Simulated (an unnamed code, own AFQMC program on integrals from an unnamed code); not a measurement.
# Ge2H3 (doublet): quantum Monte Carlo beside coupled cluster, cc-pVQZ, part 2 of 2

unnamed code, Gaussian basis, and an in-house AFQMC program on its integrals; all values are calculated; cc-pVQZ, frozen cores.

### Step 7. wB97M-V (unrestricted)

in.yaml

```yaml
crystal:
  periodic: [false, false, false]
  atoms:
    - {symbol: Ge, position_ang: [-0.001989, 0.000001, 1.207499]}
    - {symbol: Ge, position_ang: [-0.001381, -0.000001, -1.281547]}
    - {symbol: H, position_ang: [1.500233, -0.000013, 1.588157]}
    - {symbol: H, position_ang: [-0.628647, 1.243483, 1.874144]}
    - {symbol: H, position_ang: [-0.628670, -1.243469, 1.874145]}
basis:
  gaussian: {orbitals: cc-pVQZ}
magnetization: {spin_polarized: true, initial_magnetization: 1}
hamiltonian: {xc: {name: wB97M-V}}
output: {orbitals: {seedname: orbitals}}
```

Run with:

```sh
> dft run in.yaml --threads 1 --pin off --events-out ev --progress --plain --max-ram 5632MiB --backend cpu
```

Log:

```text
Functional definition: wB97M-V
  name "wB97M-V"
  cite "Mardirossian & Head-Gordon, J. Chem. Phys. 144, 214110 (2016) doi:10.1063/1.4952647"
  cite "Becke, J. Chem. Phys. 107, 8554 (1997) doi:10.1063/1.475007"
  cite "Vydrov & Van Voorhis, J. Chem. Phys. 133, 244103 (2010) doi:10.1063/1.3521275"
  # Of w^i u^j: cxij and so on, Table III.
  parameter omega = 0.3/bohr
  parameter cx = 0.15
  parameter cx01 = 1.007
  parameter cx10 = 0.259
  parameter css00 = 0.443
  parameter css04 = -1.437
  parameter css10 = -4.535
  parameter css20 = -3.390
  parameter css43 = 4.278
  parameter cos00 = 1.000
  parameter cos10 = 1.358
  parameter cos20 = 2.924
  parameter cos21 = -8.812
  parameter cos60 = -1.390
  parameter cos61 = 9.142
  parameter b = 6.0
  parameter c = 0.01
  gx(w, u) = 1 - cx + cx01*u + cx10*w
  gss(w, u) = css00 + css04*u^4 + css10*w + css20*w^2 + css43*w^4*u^3
  gos(w, u) = cos00 + cos10*w + (cos20 + cos21*u)*w^2 + (cos60 + cos61*u)*w^6
  exchange = spin_sum(e_x_unif_sr(omega)*gx(b97_w, b97_u_x)) + cx*exact_x_sr(omega) + exact_x_lr(omega)
  correlation = spin_sum(e_c_pw_mod_same_spin*gss(b97_w, b97_u_same))
      + integral(e_c_pw_mod_opposite_spin*gos(b97_w_opposite, b97_u_opposite)) + vv10(b, c)
1131 factors; their error is unknown
239 factors; integrals over basis functions are off by at most 4.2e-5 eV
mean field evaluation 1: about -113078.4219 eV, gradient 1.2e1 eV
mean field evaluation 2: about -113078.9829 eV, gradient 8.1e0 eV
mean field evaluation 4: about -113079.1430 eV, gradient 4.2e-1 eV
mean field evaluation 8: about -113079.3750 eV, gradient 1.4e-1 eV
mean field evaluation 16: about -113079.3750 eV, gradient 4.2e-4 eV
mean field evaluation 32: about -113079.3649 eV, gradient 9.5e-1 eV
mean field -113079.37502334 eV, -4155.5903841543 hartree, gradient 7.6e-6 eV, S^2 0.752856; 3 other end points of the search recorded, 0 dependent functions left out
reference -113079.37507518 eV, -4155.5903860595 hartree; 34, 33 occupied and 192, 193 virtual orbitals, 1131 factors
Total energy: -113079.37507518 eV, -4155.5903860595 hartree
```

Wall time 1.7 min (1 thread of AMD EPYC 7R13 (Zen 3), shared host); peak memory 3.4 GiB.

From the report: ⟨S²⟩ of the determinant 0.753 (pure doublet: 0.75).

### Step 8. B2PLYP (unrestricted)

in.yaml: that of step 7 with these lines changed.

```diff
@@ -11,3 +11,3 @@
 magnetization: {spin_polarized: true, initial_magnetization: 1}
-hamiltonian: {xc: {name: wB97M-V}}
-output: {orbitals: {seedname: orbitals}}
+hamiltonian: {xc: {name: B2PLYP}}
+correlation: {electrons: outside_noble_gas}
```

Same command.

Log:

```text
Functional definition: B2PLYP
  name "B2PLYP"
  cite "Grimme, J. Chem. Phys. 124, 034108 (2006) doi:10.1063/1.2148954"
  cite "Becke, Phys. Rev. A 38, 3098 (1988) doi:10.1103/PhysRevA.38.3098"
  cite "Lee, Yang & Parr, Phys. Rev. B 37, 785 (1988) doi:10.1103/PhysRevB.37.785"
  parameter a = 0.53
  parameter c = 0.27
  exchange = (1 - a)*b88_x + a*exact_x
  correlation = (1 - c)*lyp_c + c*(mp2_os + mp2_ss)
1376 factors; integrals over basis functions are off by at most 9.3e-4 eV
mean field evaluation 1: about -113060.8115 eV, gradient 9.8e0 eV
mean field evaluation 2: about -113060.8245 eV, gradient 9.8e0 eV
mean field evaluation 4: about -113061.5643 eV, gradient 1.7e0 eV
mean field evaluation 8: about -113061.5762 eV, gradient 9.1e-2 eV
mean field evaluation 16: about -113061.5764 eV, gradient 2.1e-3 eV
mean field evaluation 32: about -113061.5519 eV, gradient 1.0e-1 eV
mean field -113061.57636914 eV, -4154.9362956770 hartree, gradient 6.5e-6 eV, S^2 0.755787; 4 other end points of the search recorded, 0 dependent functions left out
28 core orbitals not correlated: weight in the atoms' cores, before any rotation towards them, 0.999 or more for the frozen orbitals, at most 0.001 for the correlated occupied ones
reference -113061.57652634 eV, -4154.9363014541 hartree; 6, 5 occupied and 192, 193 virtual orbitals, 1376 factors
second order -6.97405846 eV of doubles, -0.00000000 eV of singles
Total energy: -113063.45952213 eV, -4155.0055002728 hartree
```

Wall time 58 s (1 thread of AMD EPYC 7R13 (Zen 3), shared host); peak memory 3.4 GiB.

From the report: ⟨S²⟩ of the determinant 0.756 (pure doublet: 0.75).

### Step 9. Phaseless AFQMC, CISD trial on UHF

It reads the integrals that the CCSD(T) run on this determinant wrote.

Run with:

```sh
> afqmc ham --method phaseless --trial cisd --walkers 200 --populations 10 --least-time 60 --time-step 0.005 --steps-per-block 50 --equilibration-blocks 28 --max-blocks 4000 --target-error 0.0002 --factor-cut 1e-05 --start spin_pure --seed 7092 --release-times 0.24,0.51,0.99,1.62,2.4 --release-step 0.03 --release-every 3 --taylor-order 6
```

Log:

```text
orbitals 198  electrons 6 5  factors 1327 of 1376
reference energy -4152.52232754 Eh
CCSD correlation -0.24137229 Eh in 17 cycles, weight of the determinant in the CISD state 0.8414
energy of the start -4152.758409 Eh
 block  time / (1/Eh)  mean weight  energy / Eh
     1     0.250  0.9996  -4152.757407
     2     0.500  0.9998  -4152.759917
     3     0.750  1.0004  -4152.762404
     4     1.000  0.9998  -4152.765291
     5     1.250  1.0010  -4152.766589
     6     1.500  0.9987  -4152.768282
     7     1.750  0.9987  -4152.769260
     8     2.000  1.0008  -4152.769501
     9     2.250  0.9992  -4152.768594
    10     2.500  1.0004  -4152.769337
    17     4.250  0.9997  -4152.773283
    25     6.250  1.0009  -4152.773704
    33     8.250  1.0004  -4152.774043
    41    10.250  0.9984  -4152.773410
    49    12.250  0.9984  -4152.773534
    57    14.250  0.9979  -4152.773246
    65    16.250  0.9999  -4152.776660
    73    18.250  1.0001  -4152.773862
    81    20.250  1.0004  -4152.775700
    89    22.250  1.0010  -4152.773301
    97    24.250  1.0007  -4152.773060
   105    26.250  1.0008  -4152.772844
   113    28.250  1.0002  -4152.771579
   121    30.250  0.9998  -4152.772167
   129    32.250  0.9990  -4152.772055
   137    34.250  1.0003  -4152.773812
   145    36.250  0.9992  -4152.774254
   153    38.250  0.9994  -4152.775447
   161    40.250  1.0004  -4152.772241
   169    42.250  1.0001  -4152.769969
   177    44.250  1.0006  -4152.773760
   185    46.250  0.9999  -4152.772980
   193    48.250  1.0007  -4152.778060
   201    50.250  0.9984  -4152.773969
   209    52.250  0.9998  -4152.774393
   217    54.250  0.9989  -4152.770778
   225    56.250  0.9998  -4152.774349
   233    58.250  0.9997  -4152.775330
   241    60.250  1.0006  -4152.775019
   249    62.250  1.0017  -4152.775294
   257    64.250  1.0004  -4152.773095
   265    66.250  1.0005  -4152.775355
   273    68.250  1.0001  -4152.777920
   281    70.250  0.9986  -4152.777465
   289    72.250  0.9997  -4152.774052
   297    74.250  1.0011  -4152.773949
   305    76.250  0.9997  -4152.770960
   313    78.250  0.9992  -4152.772981
   321    80.250  0.9992  -4152.775523
   329    82.250  1.0008  -4152.771868
   337    84.250  1.0014  -4152.775902
   345    86.250  1.0003  -4152.776324
   353    88.250  1.0009  -4152.774493
error from the spread of 10 populations
released: time / (1/Eh)  energy / Eh  error  mean overlap
  0.24  -4152.773494  0.000255  0.9972
  0.51  -4152.773795  0.000222  0.9968
  0.99  -4152.773700  0.000156  0.9854
  1.62  -4152.773749  0.000141  0.9742
  2.40  -4152.774206  0.000231  0.9578
energy -4152.773548 +/- 0.000189 Eh
```

Energy -113002.7250 ± 0.0051 eV. Caveats: constraint bias not in the error.

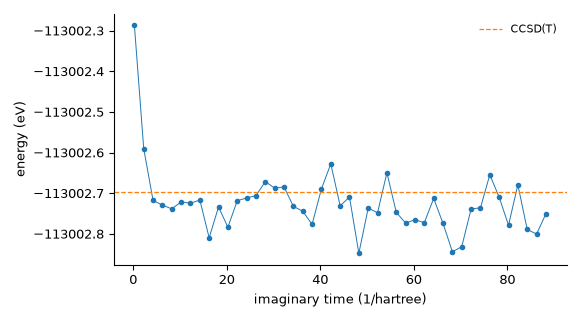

Block energies along the walk.

### Step 10. Phaseless AFQMC, single-determinant trial on UHF

It reads the integrals that the CCSD(T) run on this determinant wrote.

Run with:

```sh
> afqmc ham --method phaseless --trial hf --walkers 200 --populations 10 --least-time 40 --time-step 0.005 --steps-per-block 20 --equilibration-blocks 112 --max-blocks 4000 --target-error 0.001 --factor-cut 1e-05 --start spin_pure --seed 5934 --taylor-order 6
```

Log:

```text
orbitals 198  electrons 6 5  factors 1327 of 1376
reference energy -4152.52232754 Eh
CCSD correlation -0.24137229 Eh in 17 cycles, weight of the determinant in the CISD state 0.8414
energy of the start -4152.523203 Eh
 block  time / (1/Eh)  mean weight  energy / Eh
     1     0.100  0.9998  -4152.573174
     2     0.200  1.0020  -4152.609314
     3     0.300  1.0015  -4152.633686
     4     0.400  1.0008  -4152.653207
     5     0.500  1.0016  -4152.668743
     6     0.600  1.0020  -4152.677959
     7     0.700  1.0008  -4152.689847
     8     0.800  1.0003  -4152.700335
     9     0.900  1.0015  -4152.712268
    10     1.000  0.9991  -4152.721525
    33     3.300  0.9995  -4152.764823
    65     6.500  1.0008  -4152.772208
    97     9.700  0.9998  -4152.790764
   129    12.900  0.9993  -4152.767769
   161    16.100  1.0005  -4152.769855
   193    19.300  1.0012  -4152.773121
   225    22.500  0.9999  -4152.758242
   257    25.700  1.0013  -4152.776936
   289    28.900  0.9986  -4152.775010
   321    32.100  1.0007  -4152.780429
   353    35.300  1.0000  -4152.786119
   385    38.500  1.0009  -4152.761442
   417    41.700  1.0003  -4152.754657
   449    44.900  1.0013  -4152.764130
   481    48.100  1.0012  -4152.778076
   513    51.300  1.0009  -4152.772555
   545    54.500  0.9998  -4152.782543
   577    57.700  1.0001  -4152.774543
   609    60.900  1.0012  -4152.773396
   641    64.100  0.9996  -4152.759655
   673    67.300  1.0008  -4152.745363
   705    70.500  0.9983  -4152.763091
   737    73.700  0.9993  -4152.742449
   769    76.900  1.0017  -4152.780755
   801    80.100  1.0003  -4152.768668
   833    83.300  0.9995  -4152.768793
   865    86.500  1.0017  -4152.771869
   897    89.700  0.9989  -4152.765888
   929    92.900  1.0003  -4152.763359
   961    96.100  0.9994  -4152.760109
   993    99.300  0.9991  -4152.766145
  1025   102.500  1.0011  -4152.768279
  1057   105.700  1.0009  -4152.757643
  1089   108.900  1.0008  -4152.784926
  1121   112.100  1.0003  -4152.767530
  1153   115.300  1.0019  -4152.775422
  1185   118.500  1.0005  -4152.769457
  1217   121.700  1.0005  -4152.772380
  1249   124.900  1.0000  -4152.762034
  1281   128.100  1.0010  -4152.777077
error from the spread of 10 populations
energy -4152.769803 +/- 0.001462 Eh
```

Energy -113002.6231 ± 0.0398 eV. Caveats: constraint bias not in the error.

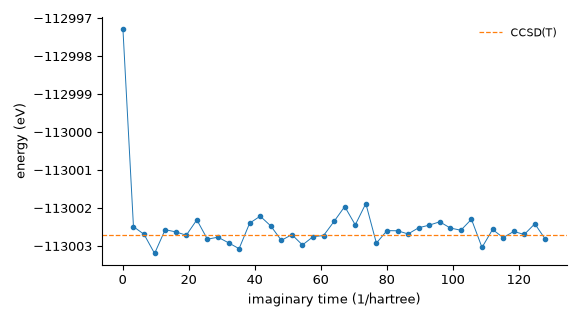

Block energies along the walk.

### Step 11. AFQMC on the ladder

On the UHF determinant, counted from CCSD(T) (a yardstick, not exact):

```
                                                             level   energy (eV)  from CCSD(T) (meV)  statistical error (meV)
                                                                HF  -112995.8889             +6807.6                                  
                                                               MP2  -113001.4330             +1263.6                                  
                                                              CCSD  -113002.4570              +239.5                                  
                                                           CCSD(T)  -113002.6966                 0.0                                  
              Phaseless AFQMC, CISD trial, step 0.005, 200 walkers  -113002.7250               -28.4                      5.1
Phaseless AFQMC, single-determinant trial, step 0.005, 200 walkers  -113002.6231               +73.5                     39.8
```

The functionals' totals stand on their own zeros and serve differences with other points: PBE -113068.618 eV; r2SCAN -113085.308 eV; PBE0 -113071.608 eV; B3LYP -113088.681 eV; wB97M-V -113079.375 eV; B2PLYP -113063.460 eV.

### Step 12. Outcome

This closing draws on all 2 parts.

| quantity | value |
| --- | --- |
| Phaseless AFQMC, CISD trial on UHF from CCSD(T) | -28.4 ± 5.1 meV |
| Phaseless AFQMC, single-determinant trial on UHF from CCSD(T) | +73.5 ± 39.8 meV |

**Reading.** On UHF the phaseless walk with the CISD trial lies -28.4 meV from CCSD(T), 6 times its error bar. Error bars are statistical and leave out the constraint, the time step and what remains of the start.
